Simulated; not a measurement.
**Geometry relaxation, with input and output: PbSe (part 1 of 3)**

System: PbSe (slab, 10 atoms in the cell).
Method: DFT r2SCAN, scalar-relativistic, plane waves, PAW, no spin polarisation.

The structure derives from an entry of the Crystallography Open Database.

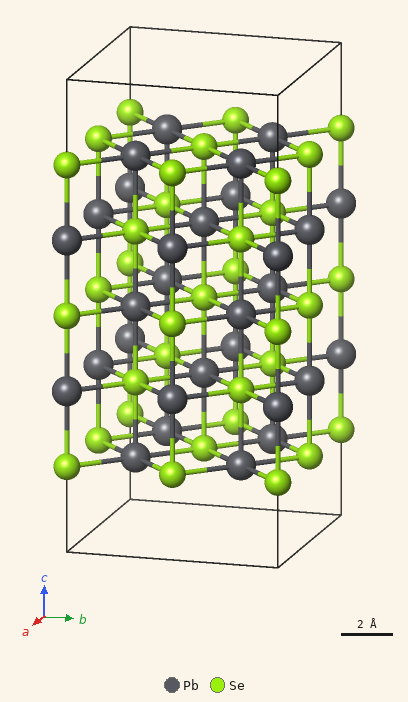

*The starting structure (ball-and-stick view of the 2 × 2 repeat of the cell, with the vacuum cut short, seen slightly off an axis).*

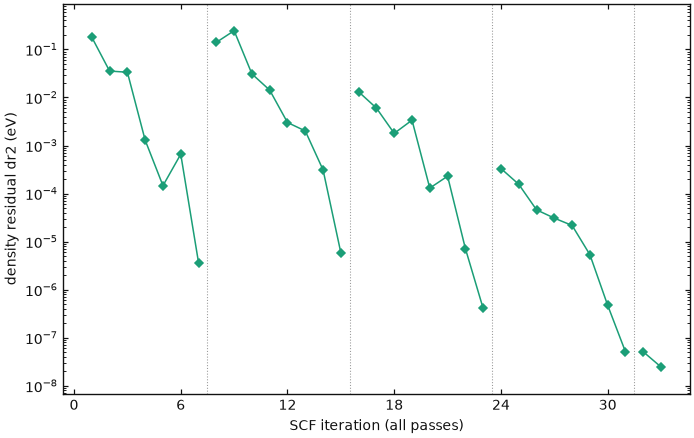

*Convergence of the self-consistent field: density residual dr2 against the SCF iteration. Dotted lines part the SCF passes that the log prints in full.*

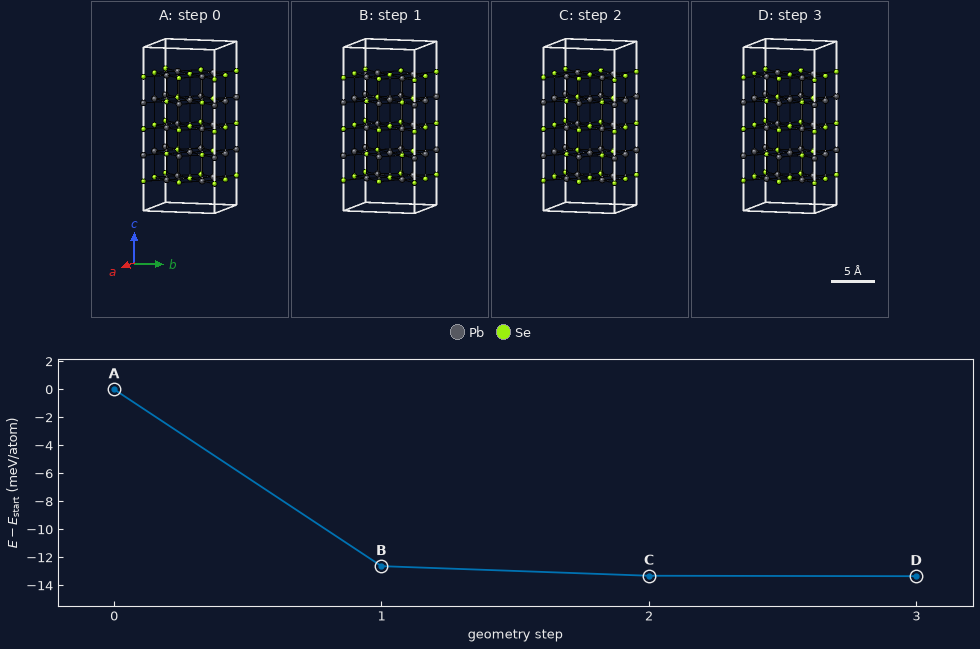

*Frames of the relaxation (ball-and-stick view of the 2 × 2 repeat of the cell, with the vacuum cut short, seen slightly off an axis) above the curves, on which the letters mark them (the first geometry is step 0 here and step 1 in the log).*

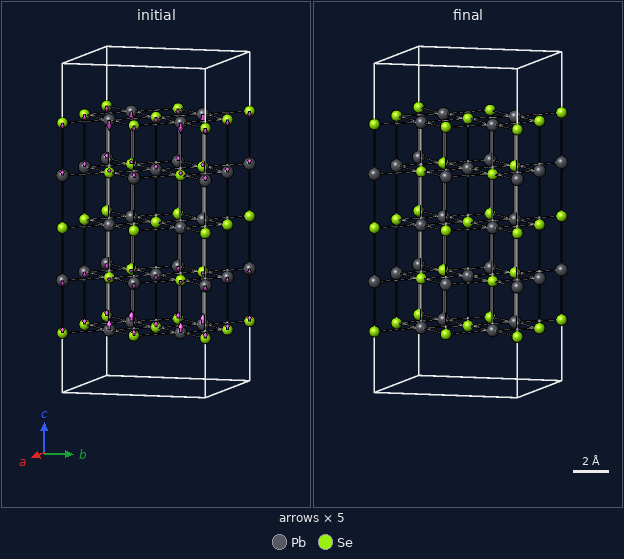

*Before (left) and after (right) the relaxation, at one scale (ball-and-stick view of the 2 × 2 repeat of the cell, with the vacuum cut short, seen slightly off an axis). The pink arrows give the displacements, magnified 5 times.*

Over 3 geometry steps the energy falls by 13.3 meV per atom. The largest force component goes from 0.42 to 0.0017 eV/Å. The largest moves, 0.13 Å, are those of Pb1 and Pb9. Largest moves by element: Pb 0.13 Å, Se 0.08 Å. The cell doesn't change. Among the contacts that change: Pb1–Se4 3.090 → 2.900 Å, Pb7–Se10 3.090 → 2.933 Å, Pb3–Se6 3.090 → 3.165 Å, Pb5–Se8 3.090 → 3.145 Å. (Atoms are counted from 1 in the order of the input.)

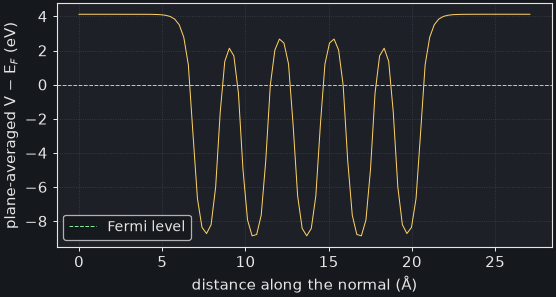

*Plane average of the electrostatic potential energy of an electron across the cell, from the Fermi level.*

The vacuum level lies 4.12 eV above the Fermi level.

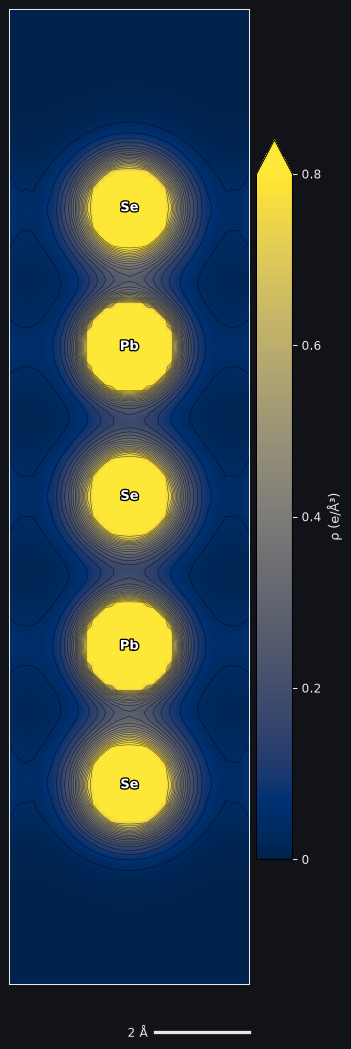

*Valence electron density on the (010) plane of the calculation cell, a cut from vacuum to vacuum.*

The plane passes through Se and Pb nuclei. Pb–Se (3.16 Å): ρ is about 0.18 e/Å³ halfway. The density dies away to nearly zero in the vacuum. Core electrons are frozen (PAW), so the fields are smoothed inside the atomic spheres.

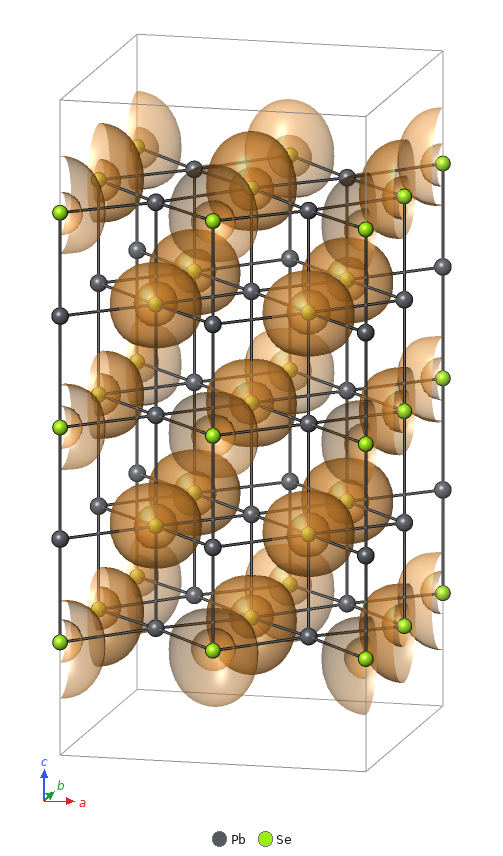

*Isosurface of the ELF at 0.7 (orange), seen slightly off an axis. Only the valence region is drawn (cores and ρ < 0.01 e/Å³ removed). Sticks mark near contacts.*

Counts are for one cell; the picture repeats the cell along the surface. Along the contacts the grid gives the following. Pb–Se (2.90 Å): the ELF peaks at about 0.80 in the valence shell of Se, 0.9 Å from its nucleus, and drops to about 0.25 between the two atoms. Pb–Se (3.09 Å): the ELF peaks at about 0.80 in the valence shell of Se, 0.8 Å from its nucleus, and drops to about 0.25 between the two atoms.

These pictures come from the run below.

Input file
```yaml
crystal:
  lattice:
    - [4.3694504884, 0.0, 0.0]
    - [0.0, 4.3694504884, 0.0]
    - [0.0, 0.0, 27.3586722817]
  atoms:
    - { symbol: Pb, position: [0.5, 0.5, 0.2741361102] }
    - { symbol: Se, position: [0.0, 0.0, 0.2741361102] }
    - { symbol: Pb, position: [0.0, 0.0, 0.3870680551] }
    - { symbol: Se, position: [0.5, 0.5, 0.3870680551] }
    - { symbol: Pb, position: [0.5, 0.5, 0.5] }
    - { symbol: Se, position: [0.0, 0.0, 0.5] }
    - { symbol: Pb, position: [0.0, 0.0, 0.6129319449] }
    - { symbol: Se, position: [0.5, 0.5, 0.6129319449] }
    - { symbol: Pb, position: [0.5, 0.5, 0.7258638898] }
    - { symbol: Se, position: [0.0, 0.0, 0.7258638898] }
basis:
  ecutwfc: 500
kpoints:
  mp_grid: { grid: [6, 6, 1] }
hamiltonian:
  xc: r2scan
scf:
  occupations: { method: gaussian, width: 0.05 }
output:
  forces: true
  eigenvalues: true
  write_density: true
  write_potential: true
  elf: true
  volumetric_format: npy
relax:
  adjacent_minimum: "off"
  f_tol: 0.02
  max_steps: 60
efield:
  axis: 3
  dipole_correction: true
```

Command:
```bash
dft run input.yaml --threads 2 --pin off --max-ram 5120MiB --backend cpu --events-out ev --progress --plain --runs-dir out
```

Output
```
Engine: dft, x86_64-unknown-linux-gnu
Pseudopotentials: kind: paw
Pseudopotential: Pb, paw, valence charge 14, recommended cutoff 500 eV (meta_gga), Pb.paw
Pseudopotential: Se, paw, valence charge 16, recommended cutoff 500 eV (meta_gga), Se.paw
Functional definition: r2SCAN
  parameter k0 = 0.174
  parameter k1 = 0.065
  parameter a1 = 4.9479
  exchange = r2scan_x(k0 = k0, k1 = k1, a1 = a1)
  correlation = r2scan_c
Crystal: 10 atoms, lattice volume = 522.334 Å³
Basis set: ecut = 500 eV, 13147 PW (Γ), exchange–correlation on 128×128×800 points (64 copies of the dense FFT grid, shifted against one another)
Bands: 90, of which v1, the nominal top of the filled ones, is band 75 counted from 1 (74 counted from 0)
Symmetry: 8 space group operations
k-points: 10 of 36
Non-local potential: Pb, projectors of the file, l = 0: 2, l = 1: 2, l = 2: 2, l = 3: 2
Non-local potential: Se, projectors of the file, l = 0: 2, l = 1: 2, l = 2: 3, l = 3: 1
PAW form: soft (Blöchl's): semilocal exchange-correlation on the pseudo side does not see the compensation charge
PAW frozen core: Pb, regenerated for the run's functional (the file was generated under x = pbe(κ = 0.804, μ = 0.2195149727645171), c = pbe(β = 0.06672455060314922))
PAW frozen core: Se, regenerated for the run's functional (the file was generated under x = pbe(κ = 0.804, μ = 0.2195149727645171), c = pbe(β = 0.06672455060314922))
PAW one-centre angular grid: Pb, 590 points (default); XC on 160 Gauss nodes
PAW one-centre angular grid: Se, 590 points (default); XC on 160 Gauss nodes
Initial density: superposition of atomic densities (neutral atoms: chi_scale 0, normalization atom), corrected by the library's trained network
Initial wavefunctions: pseudopotential atomic-orbital guess
Functional: x = r2scan, c = r2scan; τ floored in thin density (d = 2e-4 eV/Å³)
SCF iter   1: F=—  HF=-87000.965509 eV  |F-HF|=—  |Δ(HF+E_count)|=         —  Δρ=4.77e-3  dr2=1.79e-1  dr2_τ=1.95e-2  ethr=1.77e-3  p=0.000 e·Å  D=1.34e-14 V/Å  ΔV_dip=-0.00 eV  dr2_dipole=1.61e-7  V_vac-E_F(+/−)=4.20/4.20 eV  ⟨swp⟩=7.7  Hψ=3981  notcnv=0  defer=8
efield: sawtooth ramp at fractional position 0.9500 (placed from the atoms, in the widest stretch of the axis that holds none; the zero of the levels goes with the place), width 0.1000; the density the first Hamiltonian is built on has a dipole p = 0.000 e·Å; the dipole correction subtracts the counter field D = 1.34e-14 V/Å, which shifts the + side's vacuum level by -0.00 eV against the − side's; the planar-averaged density in the ramp window peaks in size at 1.9e-5 e/Å³
preconditioner: auto → Resta (q_TF=auto, 2.216 Å⁻¹)  ε∞=2.2  [insulator: Δε(μ)=1.034 eV  Ē_g=15.021 eV  σ=0.050 eV  W_gap=1.00  n_scr=106 (ndim 8)  ℏωp=16.2 eV  f_vac=0.420  D(μ)=0.00/eV (n_scr^D=0)  ε∞_Penn≈2.2  vacuum switching on, ρ_ref=1.6e-2 e/Å³]
SCF iter   2: F=—  HF=-87000.949385 eV  |F-HF|=—  |Δ(HF+E_count)|=   1.61e-2  Δρ=1.79e-3  dr2=3.54e-2  dr2_τ=1.45e-3  ethr=1.19e-4  p=0.000 e·Å  D=8.14e-5 V/Å  ΔV_dip=-0.00 eV  dr2_dipole=1.33e-6  V_vac-E_F(+/−)=4.20/4.21 eV  ⟨swp⟩=3.4  Hψ=1863  notcnv=0  defer=86
SCF iter   3: F=—  HF=-87000.950809 eV  |F-HF|=—  |Δ(HF+E_count)|=   1.42e-3  Δρ=9.19e-4  dr2=3.35e-2  dr2_τ=2.20e-4  ethr=2.36e-5  p=-0.000 e·Å  D=-1.66e-4 V/Å  ΔV_dip=0.00 eV  dr2_dipole=6.49e-6  V_vac-E_F(+/−)=4.00/4.00 eV  ⟨swp⟩=2.3  Hψ=1225  notcnv=0  defer=86
SCF iter   4: F=—  HF=-87000.947792 eV  |F-HF|=—  |Δ(HF+E_count)|=   3.02e-3  Δρ=4.49e-4  dr2=1.29e-3  dr2_τ=2.86e-5  ethr=2.23e-5  p=0.000 e·Å  D=1.34e-4 V/Å  ΔV_dip=-0.00 eV  dr2_dipole=4.15e-6  V_vac-E_F(+/−)=4.08/4.09 eV  ⟨swp⟩=2.1  Hψ=964  notcnv=0  defer=86
SCF iter   5: F=—  HF=-87000.948277 eV  |F-HF|=—  |Δ(HF+E_count)|=   4.86e-4  Δρ=1.79e-4  dr2=1.46e-4  dr2_τ=5.36e-6  ethr=8.60e-7  p=-0.001 e·Å  D=-4.22e-4 V/Å  ΔV_dip=0.01 eV  dr2_dipole=4.27e-5  V_vac-E_F(+/−)=4.06/4.05 eV  ⟨swp⟩=2.0  Hψ=1176  notcnv=0  defer=86
SCF iter   6: F=—  HF=-87000.948453 eV  |F-HF|=—  |Δ(HF+E_count)|=   1.76e-4  Δρ=8.48e-5  dr2=6.59e-4  dr2_τ=1.17e-6  ethr=9.72e-8  p=0.005 e·Å  D=1.67e-3 V/Å  ΔV_dip=-0.05 eV  dr2_dipole=6.59e-4  V_vac-E_F(+/−)=4.02/4.07 eV  ⟨swp⟩=2.0  Hψ=1306  notcnv=0  defer=86  recentre
SCF iter   7: F=-87000.948358 eV  HF=-87000.948356 eV  |F-HF|=1.48e-6  |Δ(HF+E_count)|=   9.72e-5  Δρ=2.89e-5  dr2=3.66e-6  dr2_τ=1.54e-7  ethr=6.67e-9  p=-0.000 e·Å  D=-6.03e-5 V/Å  ΔV_dip=0.00 eV  dr2_dipole=8.56e-7  V_vac-E_F(+/−)=4.05/4.05 eV  ⟨swp⟩=17.5  Hψ=8787  notcnv=0
SCF 1 converged in 7 iterations: F = -87000.948358 eV  dr2 = 3.66e-6
  Residual-converged pass: ⟨swp⟩=1.0  Hψ=940  notcnv=0  max |occ|·‖R‖ = 7.0e-9 eV (tolerance 1.0e-8 eV)  dr2=3.66e-6  dr2_τ=1.54e-7  dr2_onsite=6.93e-7  max |Δocc| = 2.9e-54
  greatest PAW one-centre occupation: 1.000 electrons in one spin orbital (limit 2), on the Se atom at site 7 (counted from 0), in its partial waves of l = 2
relax step   1: F+E_penalty+E_count = -87000.94835761 eV  Δ(F+E_penalty+E_count) = +0.000e0 eV  max|allowed force component| = 4.170e-1 eV/Å  Δτ_max = 0.0000 Å  (7 SCF iters, dr2 threshold 1.00e-5 eV, accepted)
Initial density: handed on by an earlier stage of this run
Initial wavefunctions: those handed on with the density
iter 1 solved again at ethr=9.10e-5 eV; its pass at ethr=3.10e-3 eV (dr2=1.37e-1 eV) is discarded
SCF iter   1: F=—  HF=-86999.764058 eV  |F-HF|=—  |Δ(HF+E_count)|=         —  Δρ=3.96e-3  dr2=1.40e-1  dr2_τ=2.04e0  ethr=9.10e-5  p=-0.000 e·Å  D=-6.03e-5 V/Å  ΔV_dip=0.00 eV  dr2_dipole=3.43e-6  V_vac-E_F(+/−)=3.98/3.98 eV  ⟨swp⟩=2.0  Hψ=3511  notcnv=0  defer=77
efield: sawtooth ramp at fractional position 0.9500 (handed on by an earlier solve), width 0.1000; the density the first Hamiltonian is built on has a dipole p = -0.000 e·Å; the dipole correction subtracts the counter field D = -6.03e-5 V/Å, which shifts the + side's vacuum level by +0.00 eV against the − side's; the planar-averaged density in the ramp window peaks in size at 1.1e-6 e/Å³
preconditioner: auto → Resta (q_TF=auto, 2.216 Å⁻¹)  ε∞=2.2  [insulator: Δε(μ)=0.938 eV  Ē_g=15.080 eV  σ=0.050 eV  W_gap=1.00  n_scr=106 (ndim 8)  ℏωp=16.2 eV  f_vac=0.433  D(μ)=0.00/eV (n_scr^D=0)  ε∞_Penn≈2.2  vacuum switching on, ρ_ref=1.6e-2 e/Å³]
SCF iter   2: F=—  HF=-87001.102357 eV  |F-HF|=—  |Δ(HF+E_count)|=    1.34e0  Δρ=2.64e-3  dr2=2.45e-1  dr2_τ=1.33e-3  ethr=9.10e-5  p=0.001 e·Å  D=3.10e-4 V/Å  ΔV_dip=-0.01 eV  dr2_dipole=1.21e-5  V_vac-E_F(+/−)=3.82/3.83 eV  ⟨swp⟩=4.3  Hψ=1672  notcnv=0  defer=78
SCF iter   3: F=—  HF=-87001.073365 eV  |F-HF|=—  |Δ(HF+E_count)|=   2.90e-2  Δρ=1.77e-3  dr2=3.09e-2  dr2_τ=2.58e-4  ethr=9.10e-5  p=-0.000 e·Å  D=-1.28e-5 V/Å  ΔV_dip=0.00 eV  dr2_dipole=1.54e-6  V_vac-E_F(+/−)=4.06/4.06 eV  ⟨swp⟩=2.4  Hψ=1148  notcnv=0  defer=87
SCF iter   4: F=—  HF=-87001.074017 eV  |F-HF|=—  |Δ(HF+E_count)|=   6.53e-4  Δρ=9.08e-4  dr2=1.42e-2  dr2_τ=2.41e-4  ethr=2.06e-5  p=0.001 e·Å  D=4.48e-4 V/Å  ΔV_dip=-0.01 eV  dr2_dipole=3.12e-5  V_vac-E_F(+/−)=4.10/4.11 eV  ⟨swp⟩=2.0  Hψ=1459  notcnv=0  defer=90
SCF iter   5: F=—  HF=-87001.074904 eV  |F-HF|=—  |Δ(HF+E_count)|=   8.87e-4  Δρ=3.76e-4  dr2=3.01e-3  dr2_τ=4.10e-5  ethr=9.47e-6  p=-0.003 e·Å  D=-9.81e-4 V/Å  ΔV_dip=0.03 eV  dr2_dipole=2.40e-4  V_vac-E_F(+/−)=4.22/4.19 eV  ⟨swp⟩=2.0  Hψ=1299  notcnv=0  defer=90
SCF iter   6: F=—  HF=-87001.074886 eV  |F-HF|=—  |Δ(HF+E_count)|=   1.89e-5  Δρ=2.33e-4  dr2=2.01e-3  dr2_τ=5.14e-6  ethr=2.01e-6  p=0.007 e·Å  D=2.51e-3 V/Å  ΔV_dip=-0.07 eV  dr2_dipole=1.29e-3  V_vac-E_F(+/−)=4.16/4.23 eV  ⟨swp⟩=1.8  Hψ=953  notcnv=0  defer=91
SCF iter   7: F=—  HF=-87001.074624 eV  |F-HF|=—  |Δ(HF+E_count)|=   2.62e-4  Δρ=1.59e-4  dr2=3.11e-4  dr2_τ=1.75e-6  ethr=1.34e-6  p=-0.000 e·Å  D=-1.27e-4 V/Å  ΔV_dip=0.00 eV  dr2_dipole=8.11e-6  V_vac-E_F(+/−)=4.19/4.19 eV  ⟨swp⟩=2.0  Hψ=899  notcnv=0  defer=91
SCF iter   8: F=-87001.074592 eV  HF=-87001.074587 eV  |F-HF|=4.38e-6  |Δ(HF+E_count)|=   3.64e-5  Δρ=3.82e-5  dr2=5.86e-6  dr2_τ=2.73e-7  ethr=7.25e-9  p=0.000 e·Å  D=8.15e-5 V/Å  ΔV_dip=-0.00 eV  dr2_dipole=3.01e-8  V_vac-E_F(+/−)=4.18/4.18 eV  ⟨swp⟩=17.4  Hψ=8757  notcnv=0
SCF 2 converged in 8 iterations: F = -87001.074592 eV  dr2 = 5.86e-6
  greatest PAW one-centre occupation: 1.000 electrons in one spin orbital (limit 2), on the Se atom at site 9 (counted from 0), in its partial waves of l = 2
relax step   2: F+E_penalty+E_count = -87001.07459154 eV  Δ(F+E_penalty+E_count) = -1.262e-1 eV  max|allowed force component| = 1.553e-1 eV/Å  Δτ_max = 0.1930 Å  (8 SCF iters, dr2 threshold 1.09e-5 eV, accepted)
```

Time and hardware: the r2SCAN relaxation behind this (10 atoms in its input) took 3.8 min on 2 threads of Intel Xeon at 2.7 GHz, with a peak memory of 1.9 GiB. The host was shared, and the program was a development build.
